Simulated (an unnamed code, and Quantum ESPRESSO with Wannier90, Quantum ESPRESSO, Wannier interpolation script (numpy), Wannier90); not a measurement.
# Do two codes agree on the Hall response of FePt?

Aim: run one cell of FePt through two programs and see how far the Hall conductivities agree.

Method: PBE, plane waves, spinors with spin–orbit coupling; Wannier interpolation, in the unnamed code, and Quantum ESPRESSO with Wannier90.

**What experiment says.** Anomalous Hall conductivity: 1267 S/cm in size; the part that does not scale with the conductivity (intrinsic and side jump) in epitaxial L1₀ films, from K. M. Seemann et al., arXiv:0811.1258 (2008).

### Step 1. The structure

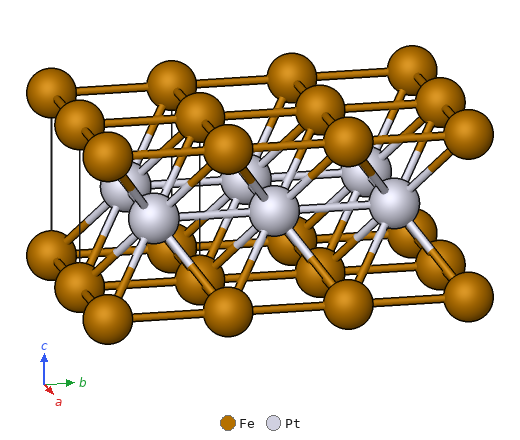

Start, viewed slightly off an axis; iron orange, platinum light grey. 2×3×1 cells are drawn. Some periodic images of atoms are drawn too.

The cell is taken from the Crystallography Open Database. 

### Step 2. Self-consistent run, the unnamed code

Without spin–orbit coupling the anomalous Hall conductivity of a collinear magnet vanishes, so the run uses two-component states. It also sets the energy scale for the windows of the Wannier step. With the coupling on, the direction of the moments lowers the symmetry and decides which components may be finite. A path through the zone is solved too, as a test for the model.

Starting order: parallel moments, majority spin along (0.00, 0.00, 1.00).

input.yaml reads:

```yaml
crystal:
  lattice:
    - [2.7235, 0.0, 0.0]
    - [0.0, 2.7235, 0.0]
    - [0.0, 0.0, 3.72]
  atoms:
    - { symbol: Fe, position: [0.0, 0.0, 0.0], spin: 2.8, spin_axis: [0.0, 0.0, 1.0] }
    - { symbol: Pt, position: [0.5, 0.5, 0.5] }
kpoints:
  mp_grid: { grid: [8, 8, 6] }
  band_path:
    path:
      - [0.0, 0.0, 0.0]
      - [0.0, 0.5, 0.0]
      - [0.5, 0.5, 0.0]
      - [0.0, 0.0, 0.0]
      - [0.0, 0.0, 0.5]
      - [0.0, 0.5, 0.5]
    npoints: 15
scf:
  occupations: { method: fermi_dirac, width: 0.05 }
  n_extra_bands: 20
  max_iter: 120
hamiltonian:
  xc: pbe
  pseudopotentials: { kind: nc_fr }
magnetization:
  noncollinear: true
  spin_orbit: true
basis:
  ecutwfc: 980.0
output:
  write_bands: true
  eigenvalues: true
checkpoint:
  write: ck
```

Launch:

```console
> dft run input.yaml --threads 16 --pin off --max-ram 30720MiB --backend cpu --events-out ev --progress --plain --runs-dir out
```

Numbers of over 12 decimals in the logs are rounded to 6 here.

The program printed:

```text
Warning: basis.ecutwfc = 980 eV is below the records' recommended 1224.512381 eV, and the density's cutoff is lower with it unless basis.ecutrho_ratio is high enough to keep the records' density cutoff: compare with a run at a higher cutoff
scf.n_extra_bands = 20 over 34 filled bands (N_el = 34.0): the run solves 54 bands
Engine: dft, x86_64-unknown-linux-gnu
Pseudopotentials: kind: nc_fr
[...]
k-point 0: bands = [... 30 lower, 19.9926, 20.1445, 20.2399, 20.6189, 21.4630, 22.4207, 22.5460, 22.6601, ... 16 higher]
  k-point 1: bands = [... 30 lower, 19.6483, 19.9846, 20.1893, 20.4261, 21.1182, 21.3476, 21.8889, 22.1698, ... 16 higher]
  k-point 2: bands = [... 30 lower, 19.2569, 19.2696, 19.5425, 19.5760, 20.1016, 20.2867, 21.1958, 21.5480, ... 16 higher]
  k-point 59: bands = [... 30 lower, 19.4808, 19.5554, 21.2822, 21.6203, 21.6886, 22.5847, 26.5475, 27.3061, ... 16 higher]
[key lines of the parts left out:]
SCF converged after 13 iterations
Magnetization: |M| = 3.3585 μB,  M = (-0.0000, +0.0000, +3.3585) μB
Free energy (F): -6970.210469 eV
Fermi energy:    20.689372 eV
```

The job ended after 6 s (16 threads of Intel Xeon 6975P-C (Granite Rapids), shared host; peak memory 1.5 GiB; 83 s of CPU time).

Read from the output:

* Fermi energy: 20.69 eV
* magnetization: 3.359 μB

The run ends ferromagnetic, in the typed pattern.

The cutoff lies under the one recommended for these potentials, to save time; total energies need not be converged at it.

### Step 3. Overlaps and projections

Hall sums need up to millions of k-points, far too many to solve directly. Wannier functions carry the Hamiltonian from a coarse mesh to any point. States in the frozen window are kept exactly on the mesh, and the wide outer window gives the s and p orbitals states to project on.

Trial orbitals: Fe 4s, Fe 4p, Fe 3d, Pt 6s, Pt 6p and Pt 5d (36 spinor functions). The windows are counted from the Fermi energy of the run before: outer to 43.2 eV above it, frozen to 3.0 eV.

input.yaml, the sections that differ from step 2:

```yaml
kpoints:
  mp_grid: { grid: [8, 8, 6] }
checkpoint:
  read: ck
  post_process_only: true
output:
  wannier:
    kmesh: [5, 5, 4]
    projections:
      - { species: Fe, l: s, shell: 4 }
      - { species: Fe, l: p, shell: 4 }
      - { species: Fe, l: d, shell: 3 }
      - { species: Pt, l: s, shell: 6 }
      - { species: Pt, l: p, shell: 6 }
      - { species: Pt, l: d, shell: 5 }
    seedname: w
    disentanglement: { window: [10.92, 63.94], frozen_window: [10.92, 23.69] }
# crystal, scf, hamiltonian, magnetization, basis: as in step 2
```

The program printed:

```text
[...]
Fe: the file doesn't list 4p, so it is added from the neutral free atom
Pt: the file doesn't list 6p, so it is added from the neutral free atom
[...]
Crystal: 2 atoms, lattice volume = 27.593 Å³
Basis set: ecut = 980 eV, 1907 PW (Γ)
Bands: 54, of which v1, the nominal top of the filled ones, is band 34 counted from 1 (33 counted from 0)
Symmetry: 8 space group operations + 8 with time reversal
[...]
--- Band table (eV; the first three rows and the last of 60) ---
  k-point 0: bands = [... 30 lower, 19.9926, 20.1445, 20.2399, 20.6189, 21.4630, 22.4207, 22.5460, 22.6601, ... 16 higher]
  k-point 1: bands = [... 30 lower, 19.6483, 19.9846, 20.1893, 20.4261, 21.1182, 21.3476, 21.8889, 22.1698, ... 16 higher]
  k-point 2: bands = [... 30 lower, 19.2569, 19.2696, 19.5425, 19.5760, 20.1016, 20.2867, 21.1958, 21.5480, ... 16 higher]
  k-point 59: bands = [... 30 lower, 19.4808, 19.5554, 21.2822, 21.6203, 21.6886, 22.5847, 26.5475, 27.3061, ... 16 higher]
[key lines of the parts left out:]
Magnetization: |M| = 3.3585 μB,  M = (-0.0000, +0.0000, +3.3585) μB
Free energy (F): -6970.210469 eV
Fermi energy:    20.689372 eV
```

The job ended after 9.7 s (16 threads; peak memory 2.4 GiB).

The run warns that some states missed the solver's threshold; the test on the path below shows whether that reached the model.

The run wrote the overlaps, projections and energies for the next step.

### Step 4. Sums over the zone

Now the model is summed over the zone. Several meshes show the convergence; the finer ones use the symmetry of the state to skip equivalent points.

A script picks the subspace from the projections, lowers the spread by a short descent, and takes spin and orbital operators from the orthonormalised projections. Pairs of states closer than 0.02 eV are damped in the spin and orbital sums (the key broadening serves the optics alone). Meshes are rounded to multiples of the Wannier mesh, and the results are averaged over the point group, which imposes its zeros and equalities. The tops of the windows are set anew from the energies on the Wannier mesh. Vectors are given as (σ_yz, σ_zx, σ_xy). The axis is that of the majority spin, which the programs print as a positive magnetization (up less down electrons); the magnetic moment of electrons points against their spin, so papers that count along it give the other sign.

berry.in reads:

```
seed = w
model = projections
fermi_energy = 20.68937
temperature = 300
threads = 16
electrons = 18
moments = 0.000 -0.000 2.866  0.000 0.000 0.369
meshes = 35 35 28  75 75 60  110 110 88
reduce_mesh = true
outer_window = 10.92 63.54
frozen_window = 10.92 23.69
subspace_iterations = 15
spread_steps = 150
start = atomic
broadening = 0.1
plane = -0.0 -0.5 -0.5  0 1 0  0 0 1
plane_points = 61
node_window = 0.2
node_mesh = 14
tight_binding_limit = true
bands_file = bands.tsv
path = 0 0 0  0 0.5 0  0.5 0.5 0  0 0 0  0 0 0.5  0 0.5 0.5
check_window = 1.5
```

Launch:

```console
> python berry.py berry.in
```

The program printed:

```text
Wannier interpolation of Berry-phase quantities

 bands 88, functions 36, k-points 100 (5 5 4), neighbours 6
 states in the outer window: 64 to 71; frozen: 20 to 24
 subspace: Omega_I = 24.9443 A^2 after 15 iterations; least singular value of the projections 6.51e-02; spread descent 59 steps; share on the trial orbitals 0.9888
 total spread 40.4580 A^2
   n      centre (A)                     spread (A^2)
   1    0.0000    0.0001    0.0001     1.3926
   2   -0.0001   -0.0001    0.0001     1.4051
   3    0.0000    0.0000   -0.0001     1.6691
   4    0.0000    0.0000   -0.0002     1.7526
   5    0.0000    0.0000    0.0000     1.6313
   6    0.0001    0.0000    0.0000     1.6795
[...]
sums are averaged over 16 operations of the point group (8 with time reversal)
 Fermi level of the model for 18 electrons at 300 K: 20.7518 eV (+62 meV from the typed one)

 bands on the path within 1.5 eV of the Fermi level: miss against the run's own, r.m.s. 18.9 meV, largest 166 meV (1097 levels)
 model ready after 11 s

 anomalous Hall conductivity at the Fermi level (S/cm)
   mesh            T = 0: yz          zx          xy    |  T: yz          zx          xy       seconds   points summed
   35   35   28          0.0         0.0      -855.2  |         0.0         0.0      -823.1       6.0     34300
   75   75   60          0.0         0.0      -827.1  |         0.0         0.0      -830.0       4.9     28800
  110  110   88          0.0         0.0      -842.5  |         0.0         0.0      -827.2      18.0     93600
 mesh 35 35 28: spin Hall z:xy x:yz y:zx     355.8     889.7     298.0; orbital    1618.4    1384.7    1567.5; Nernst   0.000   0.000  -0.561
 mesh 75 75 60: spin Hall z:xy x:yz y:zx     350.8     935.5     291.0; orbital    1600.1    1430.7    1569.9; Nernst   0.000   0.000  -0.293
 mesh 110 110 88: spin Hall z:xy x:yz y:zx     349.2     953.8     291.0; orbital    1601.7    1437.7    1575.7; Nernst   0.000   0.000  -0.647
 without the off-diagonal position elements, mesh 75 75 60, at T:         0.0         0.0      -820.1
 largest part removed by the averaging on the shifted mesh 35 35 28 (noise of model and mesh): ahc 2, shc 100, ohc 73

 at the Fermi level, T = 300 K: states below 18.000, density of states 1.340 /eV a cell
 anomalous Nernst conductivity yz zx xy (A/(m K)):     0.000     0.000    -0.647
 plasma energies xx yy zz (eV):    6.416    6.416    5.553
 spin moment of the model (muB):    0.000    0.000    3.342
 orbital moment about the atoms (muB):   0.0000   0.0000   0.1369
 spin Hall conductivity ((hbar/e) S/cm); rows current, columns field
   x         0.0        0.0        0.0
             0.0        0.0      953.8
             0.0     -291.0        0.0
   y         0.0        0.0     -953.8
             0.0        0.0        0.0
           291.0        0.0        0.0
   z         0.0      349.2        0.0
          -349.2        0.0        0.0
             0.0        0.0        0.0
 orbital (atom-centred) Hall conductivity ((hbar/e) S/cm); rows current, columns field
   x         0.0        0.0        0.0
             0.0        0.0     1437.7
             0.0    -1575.7        0.0
   y         0.0        0.0    -1437.7
             0.0        0.0        0.0
          1575.7        0.0        0.0
   z         0.0     1601.7        0.0
         -1601.7        0.0        0.0
             0.0        0.0        0.0
[...]
curvature map on 61 x 61 points: largest |Omega| x y z (A^2)        0.0      249.8      391.1

 touching points of neighbouring bands within 0.2 eV: 9 found (3 s; the search isn't exhaustive)
    k (fractional)              lower band  E-EF (eV)  Chern number
   0.2594   0.2594   0.1165       18       0.189 line or unresolved
  -0.2594  -0.2594  -0.1165       18       0.189 line or unresolved
   0.2594   0.2594  -0.1165       18       0.189 line or unresolved
  -0.2594   0.2594   0.1165       18       0.189 line or unresolved
   0.2594  -0.2594   0.1165       18       0.189 line or unresolved
  -0.2594  -0.2594   0.1165       18       0.189 line or unresolved
   0.2594  -0.2594  -0.1165       18       0.189 line or unresolved
  -0.2594   0.2594  -0.1165       18       0.189 line or unresolved
   0.0000   0.0000  -0.2035       19       0.095       +1

 done after 51 s
```

Wall time 52 s (16 threads); peak memory 0.46 GiB; 9.2 min of CPU time.

Counting electrons on the dense mesh moves the Fermi energy by +62 meV from the typed one; the mesh and smearing of the self-consistent run and the miss of the model all enter. All sums of the script use the moved value.

The model follows the run's bands within 1.5 eV of the Fermi energy to 19 meV r.m.s. and 166 meV at worst, inside the 50 and 400 meV that were set as limits.

On the meshes from coarse to fine the Hall conductivity along the spin axis at 300 K reads -823, -830 and -827 S/cm. The last step changes it by under 1 %, so at the Fermi energy the sum has settled for this model.

On the meshes from coarse to fine the spin Hall component z:xy at 300 K reads 356, 351 and 349 (hbar/e) S/cm. The last step changes it by under 1 %, so at the Fermi energy the sum has settled for this model.

T = 300 K, mesh [110, 110, 88]. Table of anomalous Hall conductivity, xy by shift of the Fermi energy, zero at the neutral filling:

```csv
shift of the Fermi energy (eV),"anomalous Hall conductivity, xy (S/cm)"
-1.4,-1371
-1.2,-1387
-1.0,-1646
-0.8,-2026
-0.6,-2072
-0.4,-1288
-0.2,-1059
0.0,-827
0.2,-672
0.4,-384
0.6,127
0.8,-64.1
1.0,250
1.2,1165
1.4,1066
```

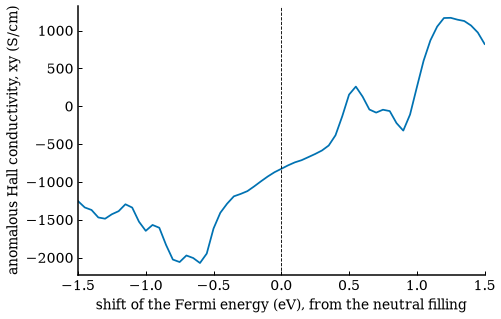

Anomalous Hall conductivity, xy, plotted against shift of the Fermi energy.

T = 300 K, mesh [110, 110, 88]. Table of spin Hall conductivity, z:xy by shift of the Fermi energy, zero at the neutral filling:

```csv
shift of the Fermi energy (eV),"spin Hall conductivity, z:xy ((hbar/e) S/cm)"
-1.4,887
-1.2,744
-1.0,540
-0.8,466
-0.6,895
-0.4,689
-0.2,438
0.0,349
0.2,333
0.4,359
0.6,439
0.8,485
1.0,626
1.2,682
1.4,731
```

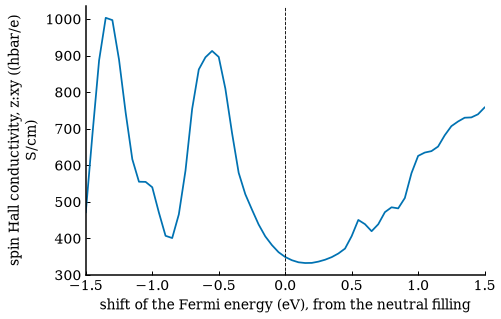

Spin Hall conductivity, z:xy, plotted against shift of the Fermi energy.

### Step 5. Self-consistent run, Quantum ESPRESSO

The second program starts from the same cell and the same pattern of moments (typed as fractions of the valence charge, somewhat larger).

Starting order: parallel moments, majority spin along (0.00, 0.00, 1.00).

scf.in reads:

```
&control
  calculation = 'scf', prefix = 'w', outdir = './tmp', pseudo_dir = './pseudo'
/
&system
  ibrav = 0, nat = 2, ntyp = 2
  ecutwfc = 77
  occupations = 'smearing', smearing = 'fd', degauss = 0.003675
  nbnd = 55
  noncolin = .true., lspinorb = .true.
  starting_magnetization(1) = 0.262, angle1(1) = 0.0000, angle2(1) = 0.0000
/
&electrons
  conv_thr = 1e-09, mixing_beta = 0.4, mixing_mode = 'plain', electron_maxstep = 100
/
CELL_PARAMETERS angstrom
 2.72350000 0.00000000 0.00000000
 0.00000000 2.72350000 0.00000000
 0.00000000 0.00000000 3.72000000
ATOMIC_SPECIES
 Fe 1.0 Fe.upf
 Pt 1.0 Pt.upf
ATOMIC_POSITIONS crystal
 Fe 0.00000000 0.00000000 0.00000000
 Pt 0.50000000 0.50000000 0.50000000
K_POINTS automatic
 8 8 6 0 0 0
```

Launch:

```console
> OMP_NUM_THREADS=1 mpirun -n 16 pw.x -nk 8 -in scf.in > scf.out
```

The program printed:

```text
[excerpt: banner, timings and solver notes left out]
Program PWSCF v.7.5 starts
     bravais-lattice index     =            0
     lattice parameter (alat)  =       5.1467  a.u.
     unit-cell volume          =     186.2063 (a.u.)^3
     number of atoms/cell      =            2
     number of atomic types    =            2
     number of electrons       =        34.00
     number of Kohn-Sham states=           55
[...]
Called by *egterg:
     Called by h_psi:
     General routines
     Parallel routines
=------------------------------------------------------------------------------=
   JOB DONE.
=------------------------------------------------------------------------------=
=------------------------------------------------------------------------------=
   JOB DONE.
=------------------------------------------------------------------------------=
[key lines of the parts left out:]
total magnetization       =    -0.00    -0.00     3.36 Bohr mag/cell
!    total energy              =    -512.30973995 Ry
the Fermi energy is    20.6895 ev
convergence has been achieved in  12 iterations
```

Read from the output:

```yaml
fermi_energy: 20.69 eV
magnetization: 0, 0, 3.36 μB
absolute_magnetization: 3.54 μB
```

The run ends ferromagnetic, in the typed pattern.

### Step 6. States on the Wannier mesh

This interface needs every point of a uniform mesh, without symmetry, and many empty states for the outer window.

nscf.in reads:

```
&control
  calculation = 'nscf', prefix = 'w', outdir = './tmp', pseudo_dir = './pseudo', verbosity = 'low'
/
&system
  ibrav = 0, nat = 2, ntyp = 2
  ecutwfc = 77
  occupations = 'smearing', smearing = 'fd', degauss = 0.003675
  nbnd = 90
  noncolin = .true., lspinorb = .true.
  starting_magnetization(1) = 0.262, angle1(1) = 0.0000, angle2(1) = 0.0000
  nosym = .true., noinv = .true.
/
&electrons
  conv_thr = 1e-09, mixing_beta = 0.4, mixing_mode = 'plain', electron_maxstep = 100, diago_full_acc = .true.
/
CELL_PARAMETERS angstrom
 2.72350000 0.00000000 0.00000000
 0.00000000 2.72350000 0.00000000
 0.00000000 0.00000000 3.72000000
ATOMIC_SPECIES
 Fe 1.0 Fe.upf
 Pt 1.0 Pt.upf
ATOMIC_POSITIONS crystal
 Fe 0.00000000 0.00000000 0.00000000
 Pt 0.50000000 0.50000000 0.50000000
K_POINTS crystal
100
 0.0000000000 0.0000000000 0.0000000000 0.01000000
 0.0000000000 0.0000000000 0.2500000000 0.01000000
 0.0000000000 0.0000000000 0.5000000000 0.01000000
 ... (the rest of the uniform mesh)
```

Launch:

```console
> OMP_NUM_THREADS=1 mpirun -n 16 pw.x -nk 8 -in nscf.in > nscf.out
```

The program printed:

```text
[excerpt: banner, timings and solver notes left out]
[banner, memory and clock lines left out]
     bravais-lattice index     =            0
     lattice parameter (alat)  =       5.1467  a.u.
     unit-cell volume          =     186.2063 (a.u.)^3
     number of atoms/cell      =            2
     number of atomic types    =            2
     number of electrons       =        34.00
     number of Kohn-Sham states=           90
     kinetic-energy cutoff     =      77.0000  Ry
     charge density cutoff     =     308.0000  Ry
[...]
new r_m :   0.4055 (alat units)  2.0870 (a.u.) for type    2
     The potential is recalculated from file :
     ./tmp/w.save/charge-density
     Starting wfcs are   40 randomized atomic wfcs +   50 random wfcs
     Band Structure Calculation
     End of band structure calculation
     Number of k-points >= 100: set verbosity='high' to print the bands.
     the Fermi energy is    20.7068 ev
     (compare with:    20.6895 eV, computed in scf)
     XML data file, pseudopotentials, collected wavefunctions
```

### Step 7. Overlaps, projections and spin matrices

Overlaps between neighbouring points give spreads and the position operator; the spin matrices serve the spin current.

pw2wan.in reads:

```
&inputpp
  outdir = './tmp', prefix = 'w', seedname = 'w'
  write_mmn = .true., write_amn = .true., write_spn = .true., spn_formatted = .true.
/
```

Launch:

```console
> OMP_NUM_THREADS=1 mpirun -n 16 pw2wannier90.x -in pw2wan.in > pw2wannier90.out
```

The program printed:

```text
[excerpt: banner, timings and solver notes left out]
[banner, memory and clock lines left out]
     Reading nscf_save data
     ./tmp/w.save/
     IMPORTANT: XC functional enforced from input :
     Exchange-correlation= PBE
                           (   1   4   3   4   0   0   0)
     Any further DFT definition will be discarded
     Please, verify this is what you really want
     Reading collected, re-writing distributed wavefunctions
      Spin CASE ( non-collinear )
  Wannier mode is: standalone
  -----------------
  *** Reading nnkp
  -----------------
[...]
0.000000    0.000000    0.000000  1  1  1    1.000000
[... cut ...]
  *** Compute  A projections
  Number of local k points =      100
  AMN calculated
  ---------------
  *** Compute  M
  ---------------
  Number of local k points =      100
  MMN calculated
  ------------------
  *** Compute  Spin
  ------------------
  Number of local k points =      100
  SPIN calculated
  *** Orbital terms are not computed
  *** SHC terms are not computed
  ----------------
  *** Write bands
  ----------------
  *** Plot info is not printed
  *** Parity info is not printed
  ------------
  *** Stop pp
  ------------
     Internal routines:
     Internal routines:
```

[end of part 1 of 2]

[Logs and program files are shortened in this print: banners, set-up blocks, solver, clock and traceback lines can be left out without a mark of their own.]

[Logs are printed without paths, hosts, clocks, repeated set-up lines and the standing remarks that a program may print on its own settings, such as how far it seeks lower states.]

[Hosts, paths, dates, database ids (printed as entryN), source tags and the programs' standing remarks are cut or masked in the printed files.]

[Where a cell is said to come from a database of computed structures, the database is the Materials Project.]

[Lattice constants of own cells that a recipe calls measured were typed without a cited source.]
